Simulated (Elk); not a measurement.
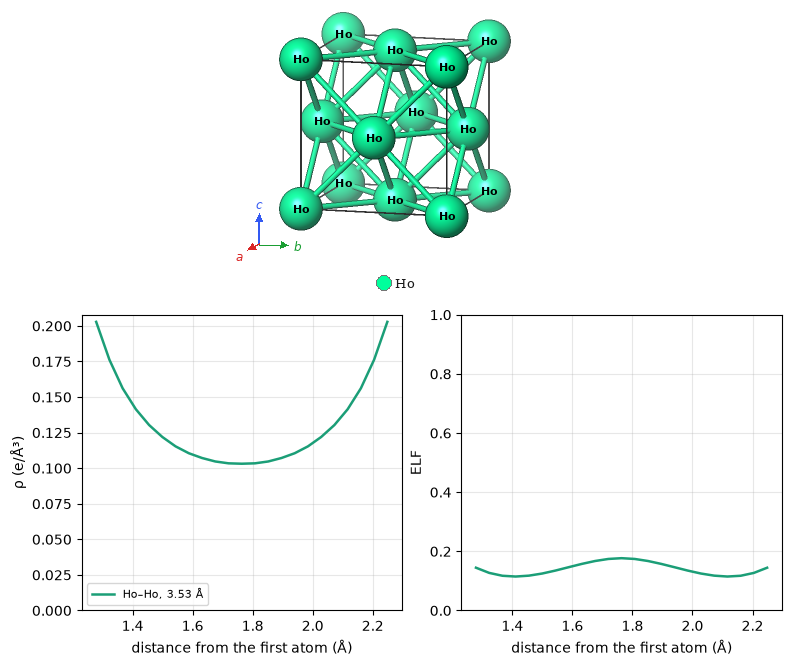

*Ho. Total electron density and electron localisation function along straight lines between neighbouring atoms. The curves leave out the atomic cores. The structure is drawn too.*

Space group Fm-3m; a structure from a database of computed crystals, not necessarily the ambient phase; the SCF solution may not be the lowest one; no Hubbard U on the f states and no spin–orbit coupling; spin-polarised.

Method: Kohn-Sham DFT of a periodic cell, PBE, APW+lo converged (Elk 11.2.3 (patched build)).

```xyz
4
Lattice="4.9885 0.0000 0.0000 0.0000 4.9885 0.0000 0.0000 0.0000 4.9885" Properties=species:S:1:pos:R:3 pbc="T T T"
Ho    0.0000    0.0000    0.0000
Ho    2.4942    2.4942    0.0000
Ho    2.4942    0.0000    2.4942
Ho    0.0000    2.4942    2.4942
```

What can be read from the curves?

Ho–Ho (3.53 Å): the density is about 0.1 e/Å³ at the midpoint; the ELF is about 0.20 at the midpoint; no shared electron pair shows on this line.

Cost: the PBE single point behind this needed 66 s (wall time) on 4 threads of Arm Neoverse V1. The command was `OMP_NUM_THREADS=4 elk`. The host was shared, so the time is rough.
